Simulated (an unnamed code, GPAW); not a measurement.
# Accuracy in the optics of Au3IO (model structure)

Aim: to see which settings the spectrum of Au3IO (model structure) depends on. The structure is a model built here, which may or may not match a known phase. It was built so: All Ag replaced by Au and S replaced by O in the R3 structure of Ag3SI. The cell is first relaxed with the unnamed code.

Calculated with GPAW 26.7.0; DFT, PBE, plane-wave PAW (GPAW data sets), scalar-relativistic, RPA, optical limit.

### 1. Starting point

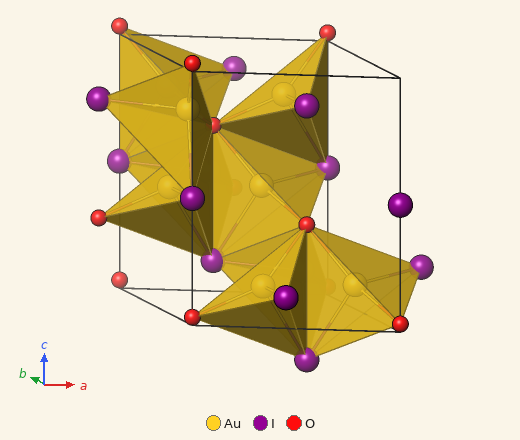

The starting structure, seen slightly off an axis (gold yellow, iodine purple, oxygen red). This picture shows the conventional cell, with its axes. Bonds to atoms that aren't drawn are left out. Some periodic images of atoms are drawn too.

Structure file:

```cif
data_structure
_symmetry_space_group_name_H-M 'P 1'
_symmetry_Int_Tables_number 1
_cell_length_a 4.4415
_cell_length_b 4.4415
_cell_length_c 4.4415
_cell_angle_alpha 90.000
_cell_angle_beta 90.000
_cell_angle_gamma 90.000
_cell_volume 87.62
loop_
_atom_site_label
_atom_site_type_symbol
_atom_site_fract_x
_atom_site_fract_y
_atom_site_fract_z
_atom_site_occupancy
Au1 Au 0.88950 0.01750 0.53000 1
Au2 Au 0.01750 0.53000 0.88950 1
Au3 Au 0.53000 0.88950 0.01750 1
I4 I 0.50000 0.50000 0.50000 1
O5 O 0.03190 0.03190 0.03190 1
```

### 2. Relaxation

The structure was built or cut out here, so it is relaxed before any spectrum is computed.

This step: DFT, PBE, plane-wave PAW, default files, scalar-relativistic, relaxation (unnamed code).

The input, input.yaml:

```yaml
crystal:
  lattice:
    - [3.14060247, 1.81322768, 2.56429118]
    - [-3.14060247, 1.81322768, 2.56429118]
    - [0.0, -3.62645536, 2.56429118]
  atoms:
    - { symbol: Au, position: [0.8895, 0.0175, 0.53] }
    - { symbol: Au, position: [0.0175, 0.53, 0.8895] }
    - { symbol: Au, position: [0.53, 0.8895, 0.0175] }
    - { symbol: I, position: [0.5, 0.5, 0.5] }
    - { symbol: O, position: [0.0319, 0.0319, 0.0319] }
kpoints:
  mp_grid: { grid: [5, 5, 5] }
scf:
  occupations: { method: fermi_dirac, width: 0.05 }
hamiltonian:
  xc: pbe
output:
  forces: true
  stress: true
relax:
  f_tol: 0.02
  max_steps: 50
  cell: {}
```

Started as:

```bash
$ dft run input.yaml --threads 1 --pin off --max-ram 4096MiB --backend cpu --events-out ev --progress --plain --runs-dir out
```

Numbers of over 12 decimals in the logs are rounded to 6 here.

Output:

```text
Engine: dft, aarch64-unknown-linux-gnu
Pseudopotentials: kind: paw
Pseudopotential: Au, paw, valence charge 19, recommended cutoff 420 eV (normal), Au.paw
Pseudopotential: I, paw, valence charge 17, recommended cutoff 420 eV (normal), I.paw
Pseudopotential: O, paw, valence charge 6, recommended cutoff 420 eV (normal), O.paw
Functional definition: PBE
  parameter kappa = 0.804
[...]
cell:  # Å, volume = 119.6172 Å³
    - [3.686558, 2.128435, 2.540744]
    - [-3.686558, 2.128435, 2.540744]
    - [-5.848992059061106e-18, -4.256870, 2.540744]
  atoms:
    - { symbol: Au, position: [0.918439, -0.081565, 0.366849] }
    - { symbol: Au, position: [-0.081565, 0.366849, 0.918439] }
    - { symbol: Au, position: [0.366849, 0.918439, -0.081565] }
    - { symbol: I, position: [0.593294, 0.593294, 0.593294] }
    - { symbol: O, position: [0.171883, 0.171883, 0.171883] }
[key lines of the parts left out:]
SCF converged after 6 iterations
Free energy (F): -47525.562029 eV
Fermi energy:    10.763543 eV
P = ⅓ Tr σ = 0.0306 GPa (0.306 kbar)
```

Run time: 4.7 min. Hardware: 1 thread of Arm Neoverse V2, shared host; peak memory 0.4 GiB.

Relaxation path (22 of 32):

```csv
step,energy less that of the first step (eV),largest force component (eV/Å),pressure (GPa),volume (Å³)
1,0.0000,1.8692,20.57,87.62
2,-0.9947,0.5065,0.36,100.30
4,-1.1080,0.3634,0.08,100.06
5,-1.1684,0.2644,0.98,99.76
7,-1.2207,0.1153,-1.78,104.64
8,-1.2394,0.2469,0.08,103.13
10,-1.3363,0.4563,0.44,100.34
11,-1.5658,0.7959,-0.34,99.72
13,-1.8755,0.4293,0.03,98.86
14,-1.6355,1.7210,6.11,95.82
16,-1.9090,0.1970,1.59,99.18
17,-1.9191,0.1425,1.39,99.89
19,-2.1653,0.6450,1.63,107.02
20,-2.4964,0.1749,1.59,111.91
22,-2.5620,0.2510,-0.31,115.88
23,-2.5903,0.1699,0.49,115.84
25,-2.6049,0.0089,0.01,114.93
26*,-2.7472,0.0027,1.76,114.93
28,-2.7902,0.0391,-0.10,119.96
29,-2.7906,0.0113,-0.02,119.84
31,-2.7972,0.0088,0.03,119.62
32*,-2.7969,0.0088,0.03,119.62
```

Relaxation steps marked * repeat the geometry before them on a plane-wave basis chosen anew for their cell, so energy and pressure can jump there. Other such steps can lie between the rows shown. Relaxation steps 14, 21 were tried and not accepted.

Forces are held to the 3 operations that the run works with; a distortion that breaks them can't arise in this run.

```csv
cell as run,before,after,change
a (Å),4.441,4.957,+11.6 %
b (Å),4.441,4.957,+11.6 %
c (Å),4.441,4.957,+11.6 %
α (°),90.00,96.08,+6.8 %
β (°),90.00,96.08,+6.8 %
γ (°),90.00,96.08,+6.8 %
volume (Å³/atom),17.52,23.92,+36.5 %
```

The atoms that moved most (Å, as changes of fractional coordinates times the final cell):

```csv
atom,dx,dy,dz,length
O5,0.000,0.000,1.067,1.067
Au2,0.236,-0.681,-0.593,0.933
Au3,-0.708,0.136,-0.593,0.933
Au1,0.472,0.545,-0.593,0.933
I4,0.000,0.000,0.711,0.711
```

The relaxed structure:

```xyz
5
Lattice="3.6866 2.1284 2.5407 -3.6866 2.1284 2.5407 0.0000 -4.2569 2.5407" Properties=species:S:1:pos:R:3 pbc="T T T"
Au    3.6866    0.2196    3.0584
Au   -1.6531   -3.3025    3.0584
Au   -2.0335    3.0829    3.0584
I     0.0000    0.0000    4.5222
O     0.0000    0.0000    1.3101
```

The relaxation ends with a largest force component of 0.0088 eV/Å and a pressure of 0.03 GPa.

### 3. Ground state

The self-consistent density comes first; it also tells whether there is a gap, which decides the occupations and the need for a Drude term.

This step: DFT, PBE, plane-wave PAW (GPAW data sets), scalar-relativistic, ground state (GPAW 26.7.0).

The input, gs.py:

```python
from ase import Atoms
from ase.dft.bandgap import bandgap
from gpaw import GPAW, PW, FermiDirac

atoms = Atoms(['Au', 'Au', 'Au', 'I', 'O'],
              cell=[[3.68655788, 2.12843518, 2.54074417],
                    [-3.68655788, 2.12843518, 2.54074417],
                    [0.00000000, -4.25687037, 2.54074417]],
              scaled_positions=[[0.91843890, 0.91843521, 0.36684888],
                                [0.91843521, 0.36684888, 0.91843890],
                                [0.36684888, 0.91843890, 0.91843521],
                                [0.59329429, 0.59329429, 0.59329429],
                                [0.17188272, 0.17188272, 0.17188272]],
              pbc=[True, True, True])
atoms.calc = GPAW(mode=PW(400), xc='PBE', kpts={'size': (5, 5, 5), 'gamma': True},
                  occupations=FermiDirac(0.05), maxiter=150, txt='gs.txt')
print('energy (eV)', atoms.get_potential_energy())
print('Fermi level (eV)', atoms.calc.get_fermi_level())
print('valence electrons', atoms.calc.get_number_of_electrons())
print('gap (eV)', bandgap(atoms.calc, output=None)[0])
print('direct gap (eV)', bandgap(atoms.calc, direct=True, output=None)[0])
atoms.calc.write('gs.gpw')
```

Started as:

```bash
$ OMP_NUM_THREADS=1 python gs.py
```

Output:

```text
__  _  _
 | _ |_)|_||  |
 |__||  | ||/\| - 26.7.0

Versions:
  Python: 3.12.14
  ASE:    3.29.0
  Numpy:  2.5.5
  Scipy:  1.18.1
  Libxc:  7.0.0

Input parameters:
  mode=PW(ecut=400.0),
  kpts=MonkhorstPack(size=(5, 5, 5), gamma=True),
  maxiter=150,
  occupations=Occupations(name='fermi-dirac', width=0.05, fixmagmom=False),
  xc=XC(name='PBE')

Diagonalizing LCAO Hamiltonian
Converting LCAO to pw mode

[...]
|         15 |         2.079 |     2.000 |
|         16 |         2.216 |     2.000 |
[...]
|         30 |        13.661 |     0.000 |
|         31 |        13.732 |     0.000 |

Gap: 1.362 eV
Transition (v -> c):
  (s=0, k=0, n=22, [0.00, 0.00, 0.00]) -> (s=0, k=0, n=23, [0.00, 0.00, 0.00])
No difference between direct/indirect transitions

--- standard output ---
energy (eV) -13.782625
Fermi level (eV) 5.238550
valence electrons 46.0
gap (eV) 1.362188
direct gap (eV) 1.362188
[key lines of the parts left out:]
Converged in 10 steps
Free energy:     -13.782625
dipole moment: (0.000000, -0.000002, 29.804191)  # |e|*Ang
```

This step gave:

* energy: -13.78 eV
* Fermi energy: 5.239 eV
* gap on the k-mesh: 1.362 eV
* direct gap on the mesh: 1.362 eV
* electrons: 46

There is a gap, 1.36 eV on this mesh (points off the mesh can give less), so no carriers' term is needed.

### 4. Bands for the response

The response needs many more empty bands than the density does.

This step: DFT, PBE, plane-wave PAW (GPAW data sets), scalar-relativistic, bands at fixed density (GPAW 26.7.0).

The input, nscf.py:

```python
from ase.dft.bandgap import bandgap
from gpaw import GPAW, FermiDirac

calc = GPAW('gs.gpw').fixed_density(kpts={'size': (6, 6, 6), 'gamma': True}, nbands=53, convergence={'bands': 47},
                                    occupations=FermiDirac(0.001), txt='nscf.txt')
print('gap (eV)', bandgap(calc, output=None)[0])
print('direct gap (eV)', bandgap(calc, direct=True, output=None)[0])
calc.write('full.gpw', mode='all')
```

Started as:

```bash
$ OMP_NUM_THREADS=1 python nscf.py
```

Output:

```text
Diagonalizing LCAO Hamiltonian
Converting LCAO to pw mode
convergence criteria:
- Maximum integral of absolute [eigenst]ate change: 4e-08 eV^2 / valence electron
maximum number of iterations: 150

SCF iterations
|iter     |      energy | eigst |  dens |
|iter:   1||             | +2.72 |       |
|iter:   2||             | +1.62 |       |
|iter:   3||             | +0.67 |       |
[...]
|iter:  12||             | -6.46 |       |
|iter:  13||             | -7.02 |       |
|iter:  14||             | -7.57c|       |
SCF steps: 14
  __  _  _
 | _ |_)|_||  |
 |__||  | ||/\| - 26.7.0

Versions:
  Python: 3.12.14
  ASE:    3.29.0
  Numpy:  2.5.5
  Scipy:  1.18.1
  Libxc:  7.0.0

Input parameters:
  mode=PW(ecut=400.0),
  convergence={'bands': 47},
  gpts=array([24, 24, 24]),
  kpts=MonkhorstPack(size=(6, 6, 6), gamma=True),
  maxiter=150,
  nbands=53,
  occupations=Occupations(name='fermi-dirac', width=0.001, fixmagmom=False),
  parallel={},
  xc=XC(name='PBE')

--- standard output ---
gap (eV) 1.301819
direct gap (eV) 1.362188
```

Numbers from this step:

```
gap on the k-mesh : 1.302 eV
```

### 5. Dielectric function, RPA

Transitions between filled and empty bands, summed over the zone, give the optical response, so mesh, band count and broadening shape it.

The induced potential is part of this response.

This step: DFT, PBE, plane-wave PAW (GPAW data sets), scalar-relativistic, RPA, optical limit (GPAW 26.7.0).

The input, df.py:

```python
from gpaw.response.df import DielectricFunction

df = DielectricFunction('full.gpw', frequencies={'type': 'nonlinear', 'domega0': 0.03, 'omega2': 8},
                        ecut=30,
                        eta=0.05,
                        nbands=47,
                        txt='df.txt')
for direction in ['x', 'z']:
    df.get_dielectric_function(xc='RPA', direction=direction, filename=f'df_{direction}.csv')
```

Started as:

```bash
$ OMP_NUM_THREADS=1 python df.py
```

Output:

```text
Using integrator: PointIntegrator
NonLinearFrequencyDescriptor(from 0.000 to 37.778 eV, 427 points)
Nonperiodic BCs:  [False False False]
Using integrator: PointIntegrator
NonLinearFrequencyDescriptor(from 0.000 to 37.778 eV, 427 points)
Nonperiodic BCs:  [False False False]

Calculating chi0 body with:
    Ground state adapter containing:
    Number of spins: 1
    Number of kpoints: 216
    Number of irreducible kpoints: 112
    Number of completely occupied states: 23
    Number of partially occupied states: 23

    Linear response parametrization:
    q_c: [0.0, 0.0, 0.0]
[...]
Calculating chi0 optical extensions with:
    Ground state adapter containing:
    Number of spins: 1
    Number of kpoints: 216
    Number of irreducible kpoints: 112
    Number of completely occupied states: 23
    Number of partially occupied states: 23

    Linear response parametrization:
    Number of frequency points: 427
    Planewave cutoff: 30.0
    Number of bands: 47
    Number of planewaves: 45
    Broadening (eta): 0.05
Integrating chi0 head and wings.

Symmetries of q_c:
    Direct symmetries (Uq -> q): 1
    Indirect symmetries (TUq -> q): 1
In total 2 allowed symmetries.

112 groups of equivalent kpoints. 48.148148% reduction.

Integral kind: spectral function wings
```

This step gave:

```
electronic dielectric constant ε∞, mean over x, y and z (by symmetry where fewer were run) : 7.586
```

The Im ε has structure finer than the step of the table below, so its rows give means over 0.5 eV, whole bins alone (the curve runs from 0 to 13.7 eV). Peaks (eV: height): E ∥ x 1.95: 4.60, 2.36: 5.42, 3.14: 13.0, 3.89: 11.7, 4.52: 9.70, 6.33: 5.66; E ∥ z 1.95: 3.77, 2.36: 7.83, 2.66: 7.87, 3.22: 13.3, 3.59: 11.5, 4.42: 8.85, 5.03: 6.80.

Sum at mesh points, not converged in k; values under the direct gap are tails of Lorentzian lines. Table of Im ε by photon energy; means over each step:

```csv
photon energy (eV),E ∥ x,E ∥ z
0.5,0.0310,0.0286
1.0,0.0854,0.0778
1.5,0.579,0.534
2.0,3.09,2.49
2.5,4.63,6.35
3.0,8.25,7.40
3.5,9.39,10.1
4.0,9.85,5.13
4.5,8.73,7.26
5.0,7.25,5.29
5.5,5.40,3.25
6.0,4.56,2.97
6.5,4.59,2.92
7.0,3.65,2.29
7.5,3.99,1.88
8.0,3.56,2.01
8.5,2.43,1.75
9.0,2.25,1.71
9.5,1.71,1.98
10.0,1.53,2.13
10.5,1.42,1.74
11.0,1.39,1.60
11.5,1.36,1.57
12.0,1.27,1.56
12.5,1.33,1.72
13.0,1.14,1.55
```

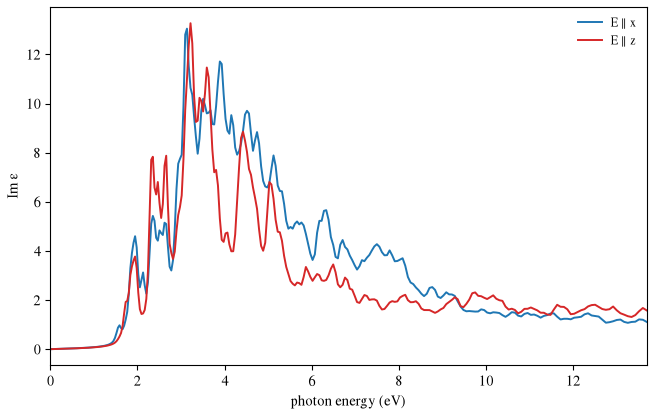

Im ε against photon energy.

### 6. Local-field cutoff, 130 eV

The size of the dielectric matrix is changed.

The input, df.py:

```python
from gpaw.response.df import DielectricFunction

df = DielectricFunction('full.gpw', frequencies={'type': 'nonlinear', 'domega0': 0.03, 'omega2': 8},
                        ecut=130,
                        eta=0.05,
                        nbands=47,
                        txt='df.txt')
for direction in ['z']:
    df.get_dielectric_function(xc='RPA', direction=direction, filename=f'df_{direction}.csv')
```

Started as:

```bash
$ OMP_NUM_THREADS=1 python df.py
```

Output:

```text
Using integrator: PointIntegrator
NonLinearFrequencyDescriptor(from 0.000 to 37.778 eV, 427 points)
Nonperiodic BCs:  [False False False]
Using integrator: PointIntegrator
NonLinearFrequencyDescriptor(from 0.000 to 37.778 eV, 427 points)
Nonperiodic BCs:  [False False False]

Calculating chi0 body with:
    Ground state adapter containing:
    Number of spins: 1
    Number of kpoints: 216
    Number of irreducible kpoints: 112
    Number of completely occupied states: 23
    Number of partially occupied states: 23

    Linear response parametrization:
    q_c: [0.0, 0.0, 0.0]
[...]
Calculating chi0 optical extensions with:
    Ground state adapter containing:
    Number of spins: 1
    Number of kpoints: 216
    Number of irreducible kpoints: 112
    Number of completely occupied states: 23
    Number of partially occupied states: 23

    Linear response parametrization:
    Number of frequency points: 427
    Planewave cutoff: 130.0
    Number of bands: 47
    Number of planewaves: 401
    Broadening (eta): 0.05
Integrating chi0 head and wings.

Symmetries of q_c:
    Direct symmetries (Uq -> q): 1
    Indirect symmetries (TUq -> q): 1
In total 2 allowed symmetries.

112 groups of equivalent kpoints. 48.148148% reduction.

Integral kind: spectral function wings
```

Read-outs, printed or worked out from the files:

| Quantity | Value |
| --- | --- |
| electronic dielectric constant ε∞ along z | 6.849 |

The Im ε has structure finer than the step of the table below, so its rows give means over 1 eV, whole bins alone (the curve runs from 0 to 13.7 eV). Peaks (eV: height): base run 1.9: 3.77, 2.4: 7.83, 2.7: 7.87, 3.2: 13.3, 3.6: 11.5, 4.4: 8.85, 5.0: 6.80; local-field cutoff, 130 eV 1.9: 3.67, 2.4: 7.33, 2.7: 7.60, 3.2: 13.0, 3.6: 11.2, 4.4: 8.62, 5.1: 6.75.

The runs together. Im ε against photon energy; means over each step:

```csv
photon energy (eV),base run,"local-field cutoff, 130 eV"
1,0.0943,0.0903
2,3.09,2.94
3,7.79,7.46
4,6.97,6.84
5,5.31,5.35
6,2.91,2.90
7,2.36,2.40
8,1.91,1.93
9,1.73,1.73
10,2.05,2.08
11,1.56,1.56
12,1.63,1.62
13,1.54,1.52
```

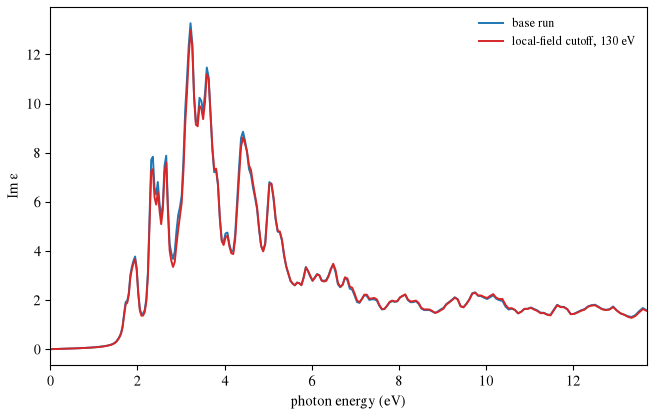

Im ε, plotted against photon energy.

ε∞ along z goes from 6.98 to 6.85.

### 7. ALDA kernel

The adiabatic LDA kernel adds short-range exchange and correlation to the response; in crystals it binds no excitons.

This step: DFT, PBE, plane-wave PAW (GPAW data sets), scalar-relativistic, linear-response TDDFT with the ALDA kernel, optical limit (GPAW 26.7.0).

The input, df.py:

```python
from gpaw.response.df import DielectricFunction

df = DielectricFunction('full.gpw', frequencies={'type': 'nonlinear', 'domega0': 0.03, 'omega2': 8},
                        ecut=30,
                        eta=0.05,
                        nbands=47,
                        txt='df.txt')
for direction in ['x']:
    df.get_dielectric_function(xc='ALDA', direction=direction, filename=f'df_{direction}.csv')
```

Started as:

```bash
$ OMP_NUM_THREADS=1 python df.py
```

Output:

```text
Using integrator: PointIntegrator
NonLinearFrequencyDescriptor(from 0.000 to 37.778 eV, 427 points)
Nonperiodic BCs:  [False False False]
Using integrator: PointIntegrator
NonLinearFrequencyDescriptor(from 0.000 to 37.778 eV, 427 points)
Nonperiodic BCs:  [False False False]

Calculating chi0 body with:
    Ground state adapter containing:
    Number of spins: 1
    Number of kpoints: 216
    Number of irreducible kpoints: 112
    Number of completely occupied states: 23
    Number of partially occupied states: 23

    Linear response parametrization:
    q_c: [0.0, 0.0, 0.0]
[...]
Calculating chi0 optical extensions with:
    Ground state adapter containing:
    Number of spins: 1
    Number of kpoints: 216
    Number of irreducible kpoints: 112
    Number of completely occupied states: 23
    Number of partially occupied states: 23

    Linear response parametrization:
    Number of frequency points: 427
    Planewave cutoff: 30.0
    Number of bands: 47
    Number of planewaves: 45
    Broadening (eta): 0.05
Integrating chi0 head and wings.

Symmetries of q_c:
    Direct symmetries (Uq -> q): 1
    Indirect symmetries (TUq -> q): 1
In total 2 allowed symmetries.

112 groups of equivalent kpoints. 48.148148% reduction.

Integral kind: spectral function wings
```

Read-outs, printed or worked out from the files:

```
electronic dielectric constant ε∞ along x : 8.090
```

The Im ε has structure finer than the step of the table below, so its rows give means over 0.5 eV, whole bins alone (the curve runs from 0 to 13.7 eV). Peaks (eV: height): base run 1.95: 4.60, 2.36: 5.42, 3.14: 13.0, 3.89: 11.7, 4.52: 9.70, 6.33: 5.66; ALDA kernel 1.95: 4.73, 2.36: 5.61, 3.14: 13.6, 3.89: 12.0, 4.52: 9.91, 6.28: 5.82.

The runs together. The Im ε by photon energy; means over each step:

```csv
photon energy (eV),base run,ALDA kernel
0.5,0.0310,0.0320
1.0,0.0854,0.0883
1.5,0.579,0.599
2.0,3.09,3.19
2.5,4.63,4.79
3.0,8.25,8.59
3.5,9.39,9.70
4.0,9.85,10.1
4.5,8.73,8.95
5.0,7.25,7.45
5.5,5.40,5.56
6.0,4.56,4.71
6.5,4.59,4.72
7.0,3.65,3.75
7.5,3.99,4.18
8.0,3.56,3.64
8.5,2.43,2.49
9.0,2.25,2.31
9.5,1.71,1.75
10.0,1.53,1.59
10.5,1.42,1.48
11.0,1.39,1.45
11.5,1.36,1.40
12.0,1.27,1.33
12.5,1.33,1.37
13.0,1.14,1.18
```

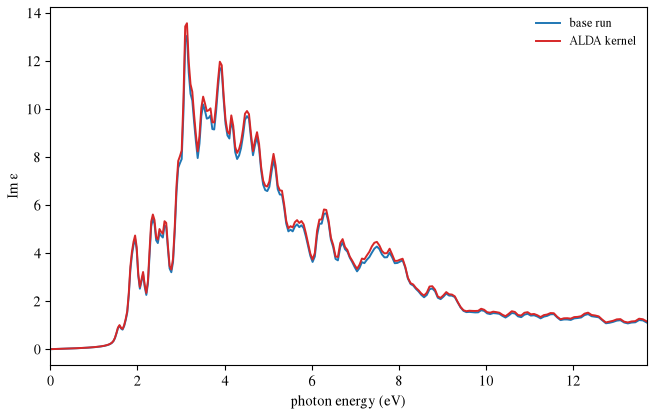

Im ε, plotted against photon energy.

ε∞ along x goes from 7.89 to 8.09.

[end of part 1 of 2]

[Machine, clock and banner lines and Python warnings are left out of the logs.]

[Logs are printed without paths, hosts, clocks, repeated set-up lines and the standing remarks that a program may print on its own settings, such as how far it seeks lower states.]

[Hosts, paths, dates, database ids (printed as entryN), source tags and the programs' standing remarks are cut or masked in the printed files.]
